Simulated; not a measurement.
**Cost against accuracy in the optics of Re**

Settings are changed, step by step, from a base run on Re.

Main program and level: unnamed code; DFT, PBE, plane-wave PAW, default files, scalar-relativistic, independent-particle optical response without local fields.

## 1. Set-up

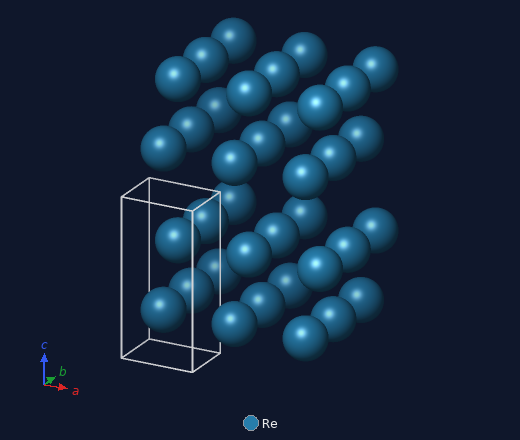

The cell as given, slightly off an axis (rhenium blue). 3×3×2 cells are drawn.

## 2. Spectrum

The spectrum is a sum over vertical transitions between filled and empty bands at the fixed density, so many empty bands are needed.

input.yaml reads:

```yaml
crystal:
  lattice:
    - [2.7608, 0.0, 0.0]
    - [-1.3804, 2.3909229348, 0.0]
    - [0.0, 0.0, 4.4582]
  atoms:
    - { symbol: Re, position: [0.6666666667, 0.3333333333, 0.75] }
    - { symbol: Re, position: [0.3333333333, 0.6666666667, 0.25] }
kpoints:
  mp_grid: { grid: [12, 12, 7] }
scf:
  occupations: { method: fermi_dirac, width: 0.05 }
hamiltonian:
  xc: pbe
  pseudopotentials: { kind: paw }
output:
  optics:
    e_range: [0, 20]
    de: 0.05
    sigma: 0.1
    drude_damping: 0.03
    nscf_kmesh: { grid: [15, 15, 8] }
    bands: { spectra_wanted_up_to: 20 }
```

Started as:

```console
$ dft run input.yaml --threads 4 --pin off --max-ram 8192MiB --backend cpu --events-out ev --progress --plain --runs-dir out
```

Numbers of over 12 decimals in the logs are rounded to 6 here.

The log of the run:

```text
[...]
Crystal: 2 atoms, lattice volume = 29.428 Å³
Basis set: ecut = 420 eV, 573 PW (Γ)
Bands: 19, of which v1, the nominal top of the filled ones, is band 15 counted from 1 (14 counted from 0)
[...]
Space group: P63/mmc (ITA 194), of the structure as read, at distance tolerance 3.1e-5 Å
k-points: 76 of 1008
[...]
SCF 1 converged in 8 iterations: F = -21736.152307 eV  dr2 = 2.36e-13
[...]
SCF converged after 8 iterations
Free energy (F): -21736.152307 eV
[...]
Fermi energy:    23.985871 eV
[...]
(head of the table of spectra)
# intraband_term = drude
# n_periodic_directions = 3
# eps1_interband_at_0(xx yy zz xy xz yz) = 239.155508 239.155508 160.100174 -0.000000 -0.000000 0.000000
# eps1_interband_at_0_completed(xx yy zz) = 239.224745 239.224745 160.168284
# k_sum = mesh_cells
# eps2_relative_error = 0.0011
# drude_weight_relative_error = 0.0039
# eps1_interband_at_0_relative_error = 0.0057
# f_sum_interband_n_eff(xx yy zz) = 24.792961 24.792961 24.215643
# f_sum_interband_n_eff_momentum_only(xx yy zz) = 19.122842 19.122842 18.658279
# fermi_ev = 23.981490
# fermi_mp_grid = 15 15 8
# fermi_mp_shift = 0 0 0
# occupation_method = fermi_dirac
# smearing_width_ev = 5e-2
# drude_damping_ev = 3e-2
# drude_plasma_energy_squared_ev2(xx yy zz xy xz yz) = 48.979526 48.979526 76.685663 0.000000 0.000000 -0.000000
# drude_plasma_energy_ev(xx yy zz) = 6.998537 6.998537 8.757035
# f_sum_intraband_n_eff(xx yy zz) = 1.045346 1.045346 1.636664
# f_sum_n_eff(xx yy zz) = 25.838307 25.838307 25.852307 of n_electrons = 30.000000
```

The job ended after 70 s (4 threads of Intel Xeon Platinum 8488C (Sapphire Rapids), shared host; peak memory 1.2 GiB; 4.5 min of CPU time).

This step gave:

```
main peak of the optical conductivity above 1 eV, first axis : 4.443 eV
Drude plasma energy, first axis                              : 6.999 eV
bands summed                                                 : 36
spectra valid up to                                          : 31.94 eV
program's estimate of the k-sum error in Im epsilon          : 0.11 %
electrons in the f-sum                                       : 25.84
```

The Im ε has structure finer than the step of the table below, so its rows give means over 1 eV, whole bins alone (the curve runs from 0.3 to 20 eV). Peaks (eV: height): E ∥ x or y 2.6: 36.4, 3.1: 32.9, 4.4: 33.7; E ∥ z 3.1: 25.9, 5.3: 23.7.

The Im ε by photon energy; means over each step:

```tsv
photon energy (eV)	E ∥ x or y	E ∥ z
1	39.8	39.5
2	25.3	24.9
3	29.5	20.8
4	26.8	18.7
5	19.5	20.6
6	10.4	11.1
7	6.38	6.21
8	3.51	3.67
9	3.01	4.18
10	3.50	4.63
11	4.31	3.80
12	3.30	3.38
13	2.84	3.04
14	2.42	3.43
15	3.72	4.13
16	4.70	3.95
17	4.29	3.63
18	2.82	2.95
19	1.88	1.70
```

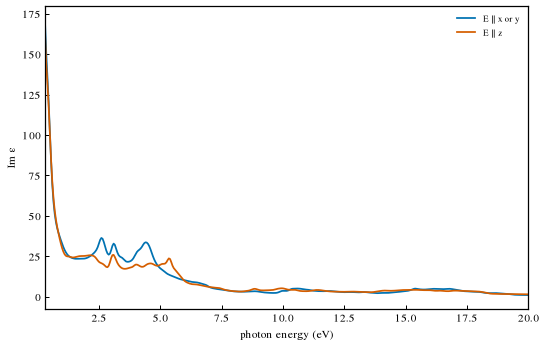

Im ε, plotted against photon energy.

## 3. Functional LDA

The cell stays as it is, so only the potential changes with the functional.

This step: DFT, LDA, plane-wave PAW, default files, scalar-relativistic, independent-particle optical response without local fields.

input.yaml: that of step 2 with these lines changed.

```diff
@@ -13,3 +13,3 @@
 hamiltonian:
-  xc: pbe
+  xc: lda
   pseudopotentials: { kind: paw }
```

The log of the run:

```text
[...]
Crystal: 2 atoms, lattice volume = 29.428 Å³
Basis set: ecut = 420 eV, 573 PW (Γ)
Bands: 19, of which v1, the nominal top of the filled ones, is band 15 counted from 1 (14 counted from 0)
[...]
k-points: 76 of 1008
[...]
SCF 1 converged in 7 iterations: F = -21215.283158 eV  dr2 = 2.66e-12
[...]
SCF converged after 7 iterations
Free energy (F): -21215.283158 eV
[...]
Fermi energy:    23.623858 eV
[...]
(head of the table of spectra)
# intraband_term = drude
# n_periodic_directions = 3
[...]
# eps1_interband_at_0_completed(xx yy zz) = 238.896281 238.896281 158.774453
# k_sum = mesh_cells
# eps2_relative_error = 0.0011
# drude_weight_relative_error = 0.0055
# eps1_interband_at_0_relative_error = 0.0055
# f_sum_interband_n_eff(xx yy zz) = 24.760477 24.760477 24.180291
# f_sum_interband_n_eff_momentum_only(xx yy zz) = 19.117298 19.117298 18.648233
# fermi_ev = 23.618195
# fermi_mp_grid = 15 15 8
# fermi_mp_shift = 0 0 0
# occupation_method = fermi_dirac
# smearing_width_ev = 5e-2
# drude_damping_ev = 3e-2
[...]
# drude_plasma_energy_ev(xx yy zz) = 7.108678 7.108678 8.851484
# f_sum_intraband_n_eff(xx yy zz) = 1.078508 1.078508 1.672159
# f_sum_n_eff(xx yy zz) = 25.838985 25.838985 25.852450 of n_electrons = 30.000000
```

Elapsed: 69 s, on 4 threads; peak memory 1.2 GiB.

Numbers from this step:

- main peak of the optical conductivity above 1 eV, first axis: 4.423 eV
- Drude plasma energy, first axis: 7.109 eV
- spectra valid up to: 32.02 eV

The Im ε, E ∥ x or y has structure finer than the step of the table below, so its rows give means over 1 eV, whole bins alone (the curve runs from 0.3 to 20 eV). Peaks (eV: height): base run 2.6: 36.4, 3.1: 32.9, 4.4: 33.7; functional LDA 2.6: 36.8, 3.1: 32.7, 4.4: 33.9.

The runs together, line E ∥ x or y. Im ε, E ∥ x or y against photon energy; means over each step:

```tsv
photon energy (eV)	base run	functional LDA
1	39.8	41.9
2	25.3	25.7
3	29.5	29.7
4	26.8	27.3
5	19.5	19.0
6	10.4	10.2
7	6.38	6.23
8	3.51	3.51
9	3.01	3.04
10	3.50	3.67
11	4.31	4.20
12	3.30	3.24
13	2.84	2.78
14	2.42	2.32
15	3.72	3.27
16	4.70	4.62
17	4.29	4.38
18	2.82	2.92
19	1.88	1.95
```

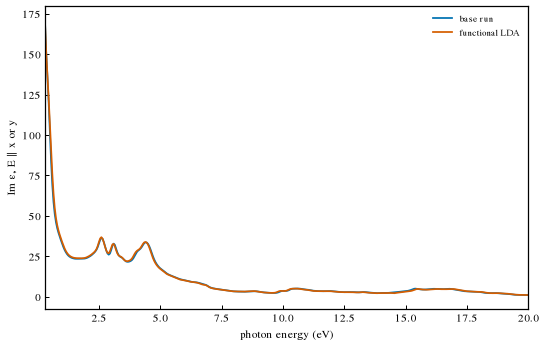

Im ε, E ∥ x or y against photon energy.

The conductivity's main peak above 1 eV goes from 4.44 to 4.42 eV and the Drude plasma energy along the first axis goes from 7.00 to 7.11 eV, at about the same cost.

## 4. Functional r2SCAN

Against step 2, at the same geometry, the functional and the cutoff change.

One rung up from the GGA: a meta-GGA.

This step: DFT, r2SCAN, plane-wave PAW, default files, scalar-relativistic, independent-particle optical response without local fields.

input.yaml: that of step 3 with these lines changed.

```diff
@@ -13,3 +13,3 @@
 hamiltonian:
-  xc: lda
+  xc: r2scan
   pseudopotentials: { kind: paw }
```

Total energies of two functionals don't compare. The cutoff isn't typed and follows the default for these files.

The log of the run:

```text
[...]
Crystal: 2 atoms, lattice volume = 29.428 Å³
Basis set: ecut = 500 eV, 725 PW (Γ), exchange–correlation on 96×96×144 points (64 copies of the dense FFT grid, shifted against one another)
Bands: 19, of which v1, the nominal top of the filled ones, is band 15 counted from 1 (14 counted from 0)
[...]
k-points: 76 of 1008
[...]
SCF 1 converged in 8 iterations: F = -21761.633151 eV  dr2 = 3.05e-12
[...]
SCF converged after 8 iterations
Free energy (F): -21761.633151 eV
[...]
Fermi energy:    23.790710 eV
[...]
(head of the table of spectra)
# intraband_term = drude
# n_periodic_directions = 3
[...]
# eps1_interband_at_0_completed(xx yy zz) = 232.360565 232.360565 156.833011
# k_sum = mesh_cells
# eps2_relative_error = 0.0013
# drude_weight_relative_error = 0.0030
# eps1_interband_at_0_relative_error = 0.0077
# f_sum_interband_n_eff(xx yy zz) = 25.830254 25.830254 25.221146
# f_sum_interband_n_eff_momentum_only(xx yy zz) = 18.383647 18.383647 17.932816
# fermi_ev = 23.787911
# fermi_mp_grid = 15 15 8
# fermi_mp_shift = 0 0 0
# occupation_method = fermi_dirac
# smearing_width_ev = 5e-2
# drude_damping_ev = 3e-2
[...]
# drude_plasma_energy_ev(xx yy zz) = 6.992937 6.992937 8.834520
# f_sum_intraband_n_eff(xx yy zz) = 1.043674 1.043674 1.665756
# f_sum_n_eff(xx yy zz) = 26.873928 26.873928 26.886902 of n_electrons = 30.000000
```

Elapsed: 76 s, on 4 threads; peak memory 1.3 GiB.

This step gave:

* main peak of the optical conductivity above 1 eV, first axis: 4.640 eV
* Drude plasma energy, first axis: 6.993 eV
* spectra valid up to: 33.34 eV
* program's estimate of the k-sum error in Im epsilon: 0.13 %
* electrons in the f-sum: 26.87

The Im ε, E ∥ x or y has structure finer than the step of the table below, so its rows give means over 1 eV, whole bins alone (the curve runs from 0.3 to 20 eV). Peaks (eV: height): base run 2.6: 36.4, 3.1: 32.9, 4.4: 33.7; functional r2SCAN 2.8: 34.5, 3.2: 31.7, 4.6: 32.5.

The runs together, line E ∥ x or y. The Im ε, E ∥ x or y by photon energy; means over each step:

```tsv
photon energy (eV)	base run	functional r2SCAN
1	39.8	37.8
2	25.3	23.0
3	29.5	28.9
4	26.8	23.8
5	19.5	23.0
6	10.4	11.2
7	6.38	7.43
8	3.51	3.90
9	3.01	2.96
10	3.50	2.43
11	4.31	4.28
12	3.30	3.54
13	2.84	2.92
14	2.42	2.67
15	3.72	2.67
16	4.70	4.30
17	4.29	4.69
18	2.82	3.75
19	1.88	2.52
```

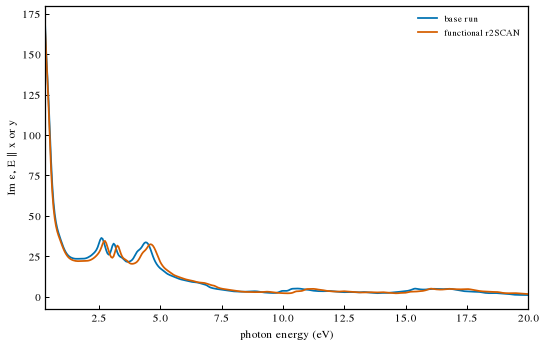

Im ε, E ∥ x or y, plotted against photon energy.

The conductivity's main peak above 1 eV goes from 4.44 to 4.64 eV and the Drude plasma energy along the first axis hardly moves (6.999 to 6.993 eV), at about the same cost.

## 5. Spin-orbit coupling

Does spin-orbit coupling matter here? It needs spinor wave functions, so it costs several times more.

This step: DFT, PBE, plane-wave PAW, default files, with spin-orbit coupling, independent-particle optical response without local fields.

input.yaml: that of step 4 with these lines changed.

```diff
@@ -13,4 +13,7 @@
 hamiltonian:
-  xc: r2scan
-  pseudopotentials: { kind: paw }
+  xc: pbe
+  pseudopotentials: { kind: paw_fr }
+magnetization:
+  noncollinear: true
+  spin_orbit: true
 output:
```

The log of the run:

```text
[...]
Crystal: 2 atoms, lattice volume = 29.428 Å³
Basis set: ecut = 420 eV, 573 PW (Γ)
Bands: 38, of which v1, the nominal top of the filled ones, is band 30 counted from 1 (29 counted from 0)
[...]
k-points: 76 of 1008
[...]
SCF 1 converged in 8 iterations: F = -21789.992244 eV  dr2 = 7.11e-12
[...]
SCF converged after 8 iterations
Magnetization: |M| = 0.0000 μB,  M = (+0.0000, +0.0000, +0.0000) μB
[...]
Free energy (F): -21789.992244 eV
[...]
Fermi energy:    24.023741 eV
[...]
(head of the table of spectra)
# intraband_term = drude
# n_periodic_directions = 3
[...]
# eps1_interband_at_0_completed(xx yy zz) = 144.154480 144.154480 436.362849
# k_sum = mesh_cells
# eps2_relative_error = 0.0009
# drude_weight_relative_error = 0.0066
# eps1_interband_at_0_relative_error = 0.0037
# f_sum_interband_n_eff(xx yy zz) = 25.047737 25.047737 24.876659
# f_sum_interband_n_eff_momentum_only(xx yy zz) = 19.388797 19.388797 19.313715
# fermi_ev = 24.025971
# fermi_mp_grid = 15 15 8
# fermi_mp_shift = 0 0 0
# occupation_method = fermi_dirac
# smearing_width_ev = 5e-2
# drude_damping_ev = 3e-2
[...]
# drude_plasma_energy_ev(xx yy zz) = 6.083628 6.083628 6.778648
# f_sum_intraband_n_eff(xx yy zz) = 0.789898 0.789898 0.980690
# f_sum_n_eff(xx yy zz) = 25.837635 25.837635 25.857349 of n_electrons = 30.000000
```

The job ended after 9.6 min (4 threads; peak memory 2.5 GiB).

Read-outs, printed or worked out from the files:

```
main peak of the optical conductivity above 1 eV, first axis : 4.558 eV
Drude plasma energy, first axis                              : 6.084 eV
bands summed                                                 : 72
spectra valid up to                                          : 31.77 eV
program's estimate of the k-sum error in Im epsilon          : 0.09 %
electrons in the f-sum                                       : 25.84
```

The Im ε, E ∥ x or y has structure finer than the step of the table below, so its rows give means over 2 eV, whole bins alone (the curve runs from 0.3 to 20 eV). Peaks (eV: height): base run 2.6: 36.4, 3.1: 32.9, 4.4: 33.7; spin-orbit coupling 2.6: 36.8, 3.1: 31.8, 4.5: 30.4.

The runs together, line E ∥ x or y. The Im ε, E ∥ x or y by photon energy; means over each step:

```tsv
photon energy (eV)	base run	spin-orbit coupling
2	27.0	27.6
4	26.4	25.6
6	10.8	11.6
8	3.84	3.97
10	3.63	3.61
12	3.32	3.44
14	2.68	2.82
16	4.63	4.46
18	2.90	2.83
```

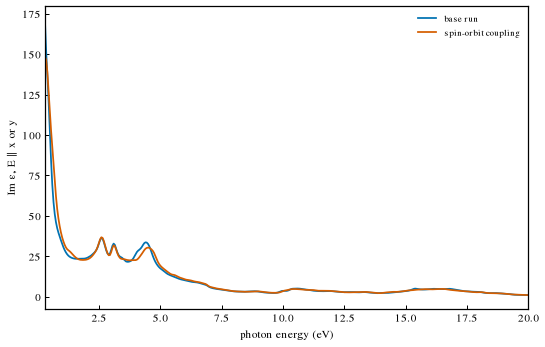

Im ε, E ∥ x or y, plotted against photon energy.

The conductivity's main peak above 1 eV goes from 4.44 to 4.56 eV and the Drude plasma energy along the first axis goes from 7.00 to 6.08 eV, at 8.3 times the base run's time.

## 6. Cost and result

Times are for 4 threads of Intel Xeon Platinum 8488C (Sapphire Rapids), shared host. The runs compared:

```tsv
no.	run	Drude plasma energy, first axis (eV)	main peak of the optical conductivity above 1 eV, first axis (eV)	time	memory (GiB)
1	spectrum	6.999	4.443	70 s	1.2
2	functional LDA	7.109	4.423	69 s	1.2
3	functional r2SCAN	6.993	4.640	76 s	1.3
4	spin-orbit coupling	6.084	4.558	9.6 min	2.5
```

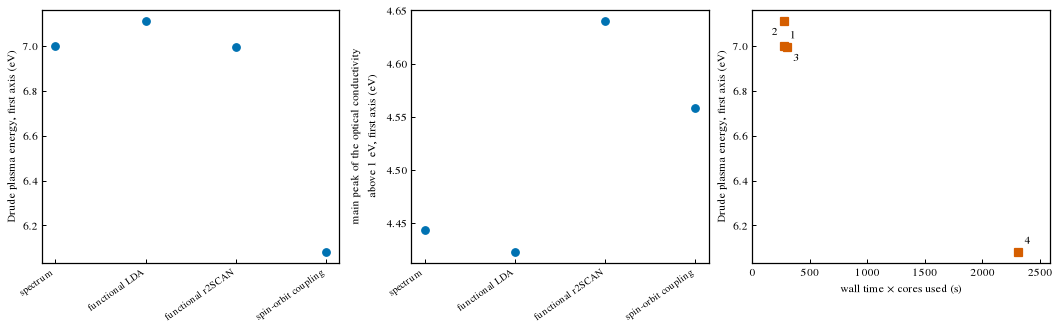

The series as plots; the last panel sets the first result against cost, with the runs numbered as in the table.

## 7. Outcome

| Quantity | Value |
| --- | --- |
| main peak of the optical conductivity above 1 eV, first axis | 4.44 eV |
| Drude plasma energy, first axis | 7.00 eV |

**Reading.** The Drude plasma energy along the first axis moves most in “spin-orbit coupling” (-13 %) and “functional LDA” (+2 %). It changes by under 1 % in “functional r2SCAN”. Along x the bare Drude plasma energy is 7.0 eV; Re ε first rises through zero at 1.57 eV, far lower, because interband transitions screen the carriers. Im ε is 23 there, so the loss peak at that energy is weak. Across the runs of step 6 the Drude plasma energy, first axis runs from 6.08 eV (spin-orbit coupling) to 7.11 eV (functional LDA), while the wall time spans a factor of 8.3. In the base run ε includes the program's bounded estimate of what the bands above those summed add. The carriers' damping of 0.03 eV is typed, not computed; at 0.8 eV the carriers give 7 % of Im ε along the first axis; the rest comes from the sum over bands, which at low energy also holds close bands and the noise of the mesh. Spin-orbit coupling is left out of the base run although heavy atoms are present. The Fermi-Dirac width of 0.05 eV acts as an electron temperature of 580 K in the carriers' term.

[Logs are printed without paths, hosts, clocks, repeated set-up lines and the standing remarks that a program may print on its own settings, such as how far it seeks lower states.]

[Hosts, paths, dates, database ids (printed as entryN), source tags and the programs' standing remarks are cut or masked in the printed files.]
